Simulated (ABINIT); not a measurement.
**Beyond one shot: TlBr (Fm-3m)**

Aim: iterate the self-energy on TlBr (Fm-3m) and follow the gap from cycle to cycle.

Program: ABINIT 10.8.3. Level of theory: LDA and many-body steps on it, plane waves. Results are calculated unless marked as measured.

## Step 1: The structure

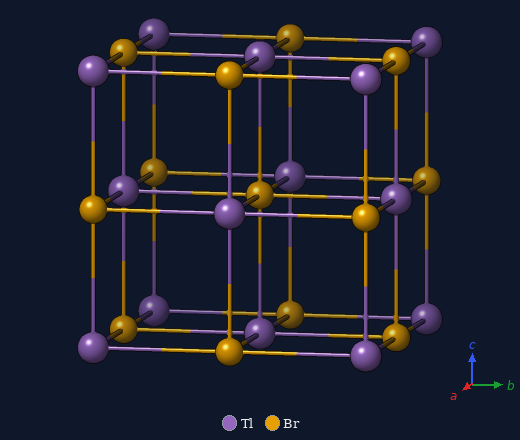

The starting structure, seen slightly off an axis (thallium purple, bromine orange). This picture shows the conventional cell, with its axes. Some periodic images of atoms are drawn too.

The cell and positions are those that the Materials Project relaxed with its own functionals (PBE, PBE+U or r2SCAN), kept fixed. This is not the form that TlBr usually takes at ambient conditions. Spin-orbit coupling is left out unless a step names it.

## Step 2: Empty states on the mesh, 4×4×4 mesh, 81 bands

This step: ABINIT 10.8.3; DFT, LDA, plane waves, norm-conserving pseudopotentials.

The sums over transitions need many empty states on a uniform mesh; this step solves for them.

run.abi

```
acell 3*1.0 Angstrom
rprim 
  -0.000000000000 3.342041763500 3.342041763500
  3.342041763500 -0.000000000000 3.342041763500
  3.342041763500 3.342041763500 -0.000000000000
ntypat 2
znucl 81 35
natom 2
typat 1 2
xred 
  0.000000000000 0.000000000000 0.000000000000
  0.500000000000 0.500000000000 0.500000000000
pp_dirpath "pseudos"
pseudos "Tl.upf, Br.upf"
ecut 34
ngkpt 4 4 4
nshiftk 1
shiftk 0 0 0
kptopt 1
chksymbreak 0
iscf -2
irdden 1
istwfk *1
nband 81
nbdbuf 6
tolwfr 1e-09
nstep 60
prtvol 0
indata_prefix "in"
outdata_prefix "out"
tmpdata_prefix "tmp"
```

Command:

```sh
> OMP_NUM_THREADS=1 mpirun -n 4 abinit run.abi > log
```

Numbers of over 12 decimals in the logs are rounded to 6 here.

Output:

```text
.Version 10.8.3 of ABINIT. v10.8.2 released Aug 2026.

 Symmetries : space group Fm -3 m (#225); Bravais cF (face-center cubic)
[... echo of the input left out ...]
== DATASET  1 ==================================================================
-   mpi_nproc: 4, omp_nthreads: 1 (-1 if OMP is not activated)

--- !DatasetInfo
iteration_state: {dtset: 1, }
dimensions: {natom: 2, nkpt: 8, mband: 81, nsppol: 1, nspinor: 1, nspden: 1, mpw: 4802, }
cutoff_energies: {ecut:  34.0, pawecutdg:  -1.0, }
[...]
1.38799    1.38799    1.38799    1.40752    1.40752    1.48119    1.48119    1.48119
   1.55288    1.65140    1.65140    1.65140    1.75227    1.75227    1.75227    1.83976
   1.83994
 prteigrs : prtvol=0 or 1, do not print more k-points.

== END DATASET(S) ==============================================================
================================================================================

 -outvars: echo values of variables after computation  --------
            nband          81
             nkpt           8
          spgroup         225
 [... the other variables as echoed above ...]

 Calculation completed.
```

It took 53 s on 4 MPI ranks of Intel Xeon Platinum 8259CL at 2.50GHz (Skylake/Cascade Lake), shared host; peak memory 0.36 GiB.

Numbers from this step:

```yaml
gap: 1.958 eV
k_of_the_valence_top: 0.5, 0, 0
k_of_the_conduction_bottom: 0.5, 0, 0
least_direct_gap: 1.958 eV
k_points_computed: 8
lowest_point_of_the_top_converged_band_above_the_valence_top: 42.41 eV
```

On this mesh the gap is 1.958 eV.

The density comes from a self-consistent run that is not shown.

## Step 3: Screening, 4×4×4 mesh, 75 bands, screening to 108.8 eV

The RPA dielectric matrix is built and inverted for each q.

This step: RPA screening on LDA, plane waves, norm-conserving pseudopotentials.

Edit run.abi of step 2 so:

```diff
@@ -20,10 +20,11 @@
 chksymbreak 0
-iscf -2
-irdden 1
 istwfk *1
-nband 81
-nbdbuf 6
-tolwfr 1e-09
-nstep 60
-prtvol 0
+occopt 1
+irdwfk 1
+optdriver 3
+nband 75
+ecuteps 4
+inclvkb 2
+awtr 1
+symchi 1
 indata_prefix "in"
```

Output:

```text
.Version 10.8.3 of ABINIT. v10.8.2 released Aug 2026.

 Symmetries : space group Fm -3 m (#225); Bravais cF (face-center cubic)
[... echo of the input left out ...]
== DATASET  1 ==================================================================
-   mpi_nproc: 4, omp_nthreads: 1 (-1 if OMP is not activated)

--- !DatasetInfo
iteration_state: {dtset: 1, }
dimensions: {natom: 2, nkpt: 8, mband: 75, nsppol: 1, nspinor: 1, nspden: 1, mpw: 4802, }
cutoff_energies: {ecut:  34.0, pawecutdg:  -1.0, }
electrons: {nelect:   3.80000000E+01, charge:   0.00000000E+00, occopt:   1.00000000E+00, tsmear:   1.00000000E-02, }

 SCREENING: Calculation of the susceptibility and dielectric matrices

 Based on a program developped by R.W. Godby, V. Olevano, G. Onida, and L. Reining.
 Incorporated in ABINIT by V. Olevano, G.-M. Rignanese, and M. Torrent.
.Using double precision arithmetic ; gwpc =  8

[... cell and pseudopotentials left out ...]
--------------------------------------------------------------------------------

 ==== K-mesh for the wavefunctions ====
 Number of points in the irreducible wedge :     8
[... list of points left out ...]
 Together with 48 symmetry operations and time-reversal symmetry
 yields    64 points in the full Brillouin Zone.

 ==== Q-mesh for the screening function ====
 Number of points in the irreducible wedge :     8
[... list of points left out ...]
 Together with 48 symmetry operations and time-reversal symmetry
 yields    64 points in the full Brillouin Zone.

 setmesh: FFT mesh size selected  =    32x   32x   32
          total number of points  =        32768

 vcoul_init : cutoff-mode = AUXILIARY_FUNCTION
 q-points for optical limit:   1
     1)      0.000010    0.000020    0.000030

- screening: taking advantage of time-reversal symmetry
- Maximum band index for partially occupied states nbvw = 19
- Remaining bands to be divided among processors   nbcw = 56
- Number of bands treated by each node ~14

 Number of electrons calculated from density =   38.0000; Expected =   38.0000
 average of density, n =  0.075426
 r_s =    1.4682
 omega_plasma =   26.4921 [eV]

 calculating chi0 at frequencies [eV] :
  1    0.000000E+00    0.000000E+00
  2    0.000000E+00    2.649209E+01

--------------------------------------------------------------------------------
  q-point number  1        q = ( 0.000000, 0.000000, 0.000000) [r.l.u.]
--------------------------------------------------------------------------------
[... chi0 elements left out ...]
 For q-point:  0.000010 0.000020 0.000030
  dielectric constant =   5.1706
  dielectric constant without local fields =   6.1415

  Average fulfillment of the sum rule on Im[epsilon] for q-point    1 :     45.33  [%]
[... wings left out ...]
  q-point number  2        q = ( 0.250000, 0.000000, 0.000000) [r.l.u.]
--------------------------------------------------------------------------------
[... chi0 elements left out ...]
  Average fulfillment of the sum rule on Im[epsilon] for q-point    2 :     59.18  [%]

 [... 6 further q-points ...]
```

Elapsed: 67 s, on 4 MPI ranks; peak memory 1 GiB.

Numbers from this step:

- ε∞ with local fields, on this mesh, along the program's q direction: 5.171
- the same without local fields: 6.141
- plasma frequency: 26.49 eV
- plane waves in the screening matrix: 181

Local fields lower ε∞ by 16 %.

## Step 4: G0W0

The self-energy is evaluated for the states that the input lists, and the levels follow from it, in one-shot runs by the linearised quasiparticle equation.

This step: G0W0 on LDA, plane waves, norm-conserving pseudopotentials.

Edit run.abi of step 3 so:

```diff
@@ -23,8 +23,17 @@
 irdwfk 1
-optdriver 3
+optdriver 4
 nband 75
+gwcalctyp 0
+ecutsigx 34
+symsigma 1
+nkptgw 2
+kptgw 
+  0.5000000000 0.0000000000 0.0000000000
+  0.0000000000 0.0000000000 0.0000000000
+bdgw 
+  17 22
+  17 22
 ecuteps 4
-inclvkb 2
-awtr 1
-symchi 1
+irdscr 1
+ppmodel 1
 indata_prefix "in"
```

Output:

```text
.Version 10.8.3 of ABINIT. v10.8.2 released Aug 2026.

 Symmetries : space group Fm -3 m (#225); Bravais cF (face-center cubic)
[... echo of the input left out ...]
== DATASET  1 ==================================================================
-   mpi_nproc: 4, omp_nthreads: 1 (-1 if OMP is not activated)

--- !DatasetInfo
iteration_state: {dtset: 1, }
dimensions: {natom: 2, nkpt: 8, mband: 75, nsppol: 1, nspinor: 1, nspden: 1, mpw: 4802, }
cutoff_energies: {ecut:  34.0, pawecutdg:  -1.0, }
electrons: {nelect:   3.80000000E+01, charge:   0.00000000E+00, occopt:   1.00000000E+00, tsmear:   1.00000000E-02, }

 SIGMA: Calculation of the GW corrections

 Based on a program developped by R.W. Godby, V. Olevano, G. Onida, and L. Reining.
 Incorporated in ABINIT by V. Olevano, G.-M. Rignanese, and M. Torrent.
.Using double precision arithmetic ; gwpc =  8

[... cell and pseudopotentials left out ...]
--------------------------------------------------------------------------------

 ==== K-mesh for the wavefunctions ====
 Number of points in the irreducible wedge :     8
[... list of points left out ...]
 Together with 48 symmetry operations and time-reversal symmetry
 yields    64 points in the full Brillouin Zone.

 ==== Q-mesh for screening function ====
 Number of points in the irreducible wedge :     8
[... list of points left out ...]
 Together with 48 symmetry operations and time-reversal symmetry
 yields    64 points in the full Brillouin Zone.

 vcoul_init : cutoff-mode = AUXILIARY_FUNCTION
 q-points for optical limit:   1
     1)      0.000010    0.000020    0.000030
 setmesh: FFT mesh size selected  =    48x   48x   48
          total number of points  =       110592

 Number of electrons calculated from density =   38.0000; Expected =   38.0000
 average of density, n =  0.075426
 r_s =    1.4682
 omega_plasma =   26.4921 [eV]

 === KS Band Gaps ===
  >>>> For spin  1
   Minimum direct gap =   1.9578 [eV], located at k-point      :   0.5000  0.0000  0.0000
   Fundamental gap    =   1.9578 [eV], Top of valence bands at :   0.5000  0.0000  0.0000
                                       Bottom of conduction at :   0.5000  0.0000  0.0000
 SIGMA fundamental parameters:
 PLASMON POLE MODEL  1
 number of plane-waves for SigmaX                 4693
 number of plane-waves for SigmaC and W            181
 number of plane-waves for wavefunctions          4693
 number of bands                                    75
 number of independent spin polarizations            1
 number of spinorial components                      1
 number of k-points in IBZ                           8
 number of q-points in IBZ                           8
 number of symmetry operations                      48
 number of k-points in BZ                           64
 number of q-points in BZ                           64
 number of frequencies for dSigma/dE                 9
 frequency step for dSigma/dE [eV]                0.25
 number of omega for Sigma on real axis              0
 max omega for Sigma on real axis  [eV]           0.00
 zcut for avoiding poles [eV]                     0.10

 EPSILON^-1 parameters (SCR file):
 dimension of the eps^-1 matrix on file            181
 dimension of the eps^-1 matrix used               181
 number of plane-waves for wavefunctions          4693
 number of bands                                    75
 number of q-points in IBZ                           8
 number of frequencies                               2
 number of real frequencies                          1
 number of imag frequencies                          1

 matrix elements of self-energy operator (all in [eV])

 Perturbative Calculation

--- !SelfEnergy_ee
iteration_state: {dtset: 1, }
kpoint     : [   0.500,    0.000,    0.000, ]
spin       : 1
KS_gap     :    1.958
QP_gap     :    3.660
Delta_QP_KS:    1.702
data: !SigmaeeData |
     Band     E0 <VxcDFT>   SigX SigC(E0)      Z dSigC/dE  Sig(E)    E-E0       E
       17   0.802 -14.714 -19.423   3.030   0.790  -0.265 -16.041  -1.327  -0.525
       18   0.802 -14.714 -19.423   3.030   0.790  -0.265 -16.041  -1.327  -0.525
       19   2.208 -15.310 -18.369   1.891   0.807  -0.239 -16.252  -0.942   1.266
       20   4.166  -8.918  -5.172  -2.836   0.835  -0.198  -8.158   0.760   4.926
       21   6.224  -9.802  -5.384  -3.057   0.829  -0.206  -8.674   1.129   7.353
       22   6.224  -9.802  -5.384  -3.057   0.829  -0.206  -8.674   1.129   7.353

--- !SelfEnergy_ee
iteration_state: {dtset: 1, }
kpoint     : [   0.000,    0.000,    0.000, ]
spin       : 1
KS_gap     :    7.613
QP_gap     :   10.183
Delta_QP_KS:    2.571
data: !SigmaeeData |
     Band     E0 <VxcDFT>   SigX SigC(E0)      Z dSigC/dE  Sig(E)    E-E0       E
[...]
20   8.253 -11.012  -5.986  -3.471   0.814  -0.229  -9.747   1.265   9.518
       21   8.253 -11.012  -5.986  -3.471   0.814  -0.229  -9.747   1.265   9.518
       22   8.253 -11.012  -5.986  -3.471   0.814  -0.229  -9.747   1.265   9.518

== END DATASET(S) ==============================================================
================================================================================

 -outvars: echo values of variables after computation  --------
           etotal      0.0000000000E+00
            nband          75
             nkpt           8
          spgroup         225
 [... the other variables as echoed above ...]

 Calculation completed.
```

Wall time 18 s (4 MPI ranks); peak memory 1.1 GiB; 72 s of CPU time.

Numbers from this step:

```yaml
g0w0_gap_on_the_points_computed: 3.66 eV
starting_gap_on_the_mesh: 1.958 eV
k_of_the_valence_top: 0.5, 0, 0
k_of_the_conduction_bottom: 0.5, 0, 0
z_at_the_valence_top: 0.807
z_at_the_conduction_bottom: 0.835
least_direct_g0w0_gap_on_the_computed_points: 3.66 eV
```

The gap on the mesh goes from 1.96 eV to 3.66 eV, a correction of +1.70 eV.

## Step 5: QSGW, cycle 1

This step: QSGW on LDA, plane waves, norm-conserving pseudopotentials.

Edit run.abi of step 4 so:

```diff
@@ -25,12 +25,24 @@
 nband 75
-gwcalctyp 0
+gwcalctyp 28
 ecutsigx 34
-symsigma 1
-nkptgw 2
+symsigma 0
+nkptgw 8
 kptgw 
+  0.0000000000 0.0000000000 0.0000000000
+  0.2500000000 0.0000000000 0.0000000000
   0.5000000000 0.0000000000 0.0000000000
-  0.0000000000 0.0000000000 0.0000000000
+  0.2500000000 0.2500000000 0.0000000000
+  0.5000000000 0.2500000000 0.0000000000
+  -0.2500000000 0.2500000000 0.0000000000
+  0.5000000000 0.5000000000 0.0000000000
+  -0.2500000000 0.5000000000 0.2500000000
 bdgw 
-  17 22
-  17 22
+  16 32
+  16 32
+  16 32
+  16 32
+  16 32
+  16 32
+  16 32
+  16 32
 ecuteps 4
@@ -38,2 +50,3 @@
 ppmodel 1
+rhoqpmix 0.3
 indata_prefix "in"
```

Output:

```text
.Version 10.8.3 of ABINIT. v10.8.2 released Aug 2026.

 Symmetries : space group Fm -3 m (#225); Bravais cF (face-center cubic)
[... echo of the input left out ...]
== DATASET  1 ==================================================================
-   mpi_nproc: 4, omp_nthreads: 1 (-1 if OMP is not activated)

--- !DatasetInfo
iteration_state: {dtset: 1, }
dimensions: {natom: 2, nkpt: 8, mband: 75, nsppol: 1, nspinor: 1, nspden: 1, mpw: 4802, }
cutoff_energies: {ecut:  34.0, pawecutdg:  -1.0, }
electrons: {nelect:   3.80000000E+01, charge:   0.00000000E+00, occopt:   1.00000000E+00, tsmear:   1.00000000E-02, }

 SIGMA: Calculation of the GW corrections

 Based on a program developped by R.W. Godby, V. Olevano, G. Onida, and L. Reining.
 Incorporated in ABINIT by V. Olevano, G.-M. Rignanese, and M. Torrent.
.Using double precision arithmetic ; gwpc =  8

[... cell and pseudopotentials left out ...]
--------------------------------------------------------------------------------

 ==== K-mesh for the wavefunctions ====
 Number of points in the irreducible wedge :     8
[... list of points left out ...]
 Together with 48 symmetry operations and time-reversal symmetry
 yields    64 points in the full Brillouin Zone.

 ==== Q-mesh for screening function ====
 Number of points in the irreducible wedge :     8
[... list of points left out ...]
 Together with 48 symmetry operations and time-reversal symmetry
 yields    64 points in the full Brillouin Zone.

 vcoul_init : cutoff-mode = AUXILIARY_FUNCTION
 q-points for optical limit:   1
     1)      0.000010    0.000020    0.000030
 setmesh: FFT mesh size selected  =    48x   48x   48
          total number of points  =       110592

 Number of electrons calculated from density =   38.0000; Expected =   38.0000
[...]
spin       : 1
KS_gap     :    7.168
QP_gap     :    9.571
Delta_QP_KS:    2.403
data: !SigmaeeData |
     Band     E_DFT   <VxcDFT>   E(N-1)  <Hhartree>   SigX  SigC[E(N-1)]    Z     dSigC/dE  Sig[E(N)]  DeltaE  E(N)_pert E(N)_diago
[...]
--- !SelfEnergy_ee
iteration_state: {dtset: 1, }
kpoint     : [  -0.250,    0.500,    0.250, ]
spin       : 1
KS_gap     :    4.542
QP_gap     :    7.244
Delta_QP_KS:    2.702
data: !SigmaeeData |
     Band     E_DFT   <VxcDFT>   E(N-1)  <Hhartree>   SigX  SigC[E(N-1)]    Z     dSigC/dE  Sig[E(N)]  DeltaE  E(N)_pert E(N)_diago
[...]
31    18.455   -11.174    18.455    29.629    -4.493    -4.757     1.000     0.000    -9.249     1.924    20.380    19.504
       32    18.777    -8.442    18.777    27.219    -2.825    -4.890     1.000     0.000    -7.714     0.728    19.504    20.398

 New Fermi energy :        1.124223E-01 Ha ,    3.059166E+00 eV

 === QP Band Gaps ===
  >>>> For spin  1
   Minimum direct gap =   3.9741 [eV], located at k-point      :   0.5000  0.0000  0.0000
   Fundamental gap    =   3.9741 [eV], Top of valence bands at :   0.5000  0.0000  0.0000
                                       Bottom of conduction at :   0.5000  0.0000  0.0000

 writing QP data on file : out_QPS

 Convergence of QP corrections
 >>>>> For spin  1 <<<<<
.  kptgw no:  1; Maximum DeltaE = (   0.000   0.000) for band index:  4
.  kptgw no:  2; Maximum DeltaE = (  -1.659   0.000) for band index:  2
.  kptgw no:  3; Maximum DeltaE = (   1.209  -0.004) for band index: 15
[...]
.  kptgw no:  7; Maximum DeltaE = (   0.773  -0.004) for band index: 14
.  kptgw no:  8; Maximum DeltaE = (  -1.070  -0.016) for band index: 16

== END DATASET(S) ==============================================================
================================================================================

 -outvars: echo values of variables after computation  --------
           etotal      0.0000000000E+00
            nband          75
             nkpt           8
          spgroup         225
 [... the other variables as echoed above ...]

 Calculation completed.
```

Run time: 8.4 min. Hardware: 4 MPI ranks; peak memory 2 GiB; 34 min of CPU time.

Numbers from this step:

```yaml
quasiparticle_gap_on_the_mesh: 3.974 eV
gap_of_the_density_functional_on_the_mesh: 1.958 eV
k_of_the_valence_top: 0.5, 0, 0
k_of_the_conduction_bottom: 0.5, 0, 0
z_at_the_valence_top: 1
z_at_the_conduction_bottom: 1
least_direct_quasiparticle_gap_on_the_computed_points: 3.974 eV
```

Against G0W0 in ABINIT (4×4×4 mesh, 75 bands, screening to 108.8 eV, Godby-Needs plasmon pole), the gap moves by +0.314 eV.

[end of part 1 of 4]

[Paths, hosts, dates, memory and timing lines, banners, echoed tables and standing remarks are left out of the program output.]

[Logs are printed without paths, hosts, clocks, repeated set-up lines and the standing remarks that a program may print on its own settings, such as how far it seeks lower states.]

[Runs of the session that timed out or met a known fault of the program may be left out.]

[Hosts, paths, dates, database ids (printed as entryN), source tags and the programs' standing remarks are cut or masked in the printed files.]

[G0W0 gaps are taken among the corrected bands and points alone; a level outside them can change the order at an edge.]

[Where the unnamed code stands beside ABINIT at settings called matched, ABINIT's density can come from a denser mesh and the files from another edition; pairs whose starting gaps differed by over 0.03 eV were left out, so agreement reads better than it is.]
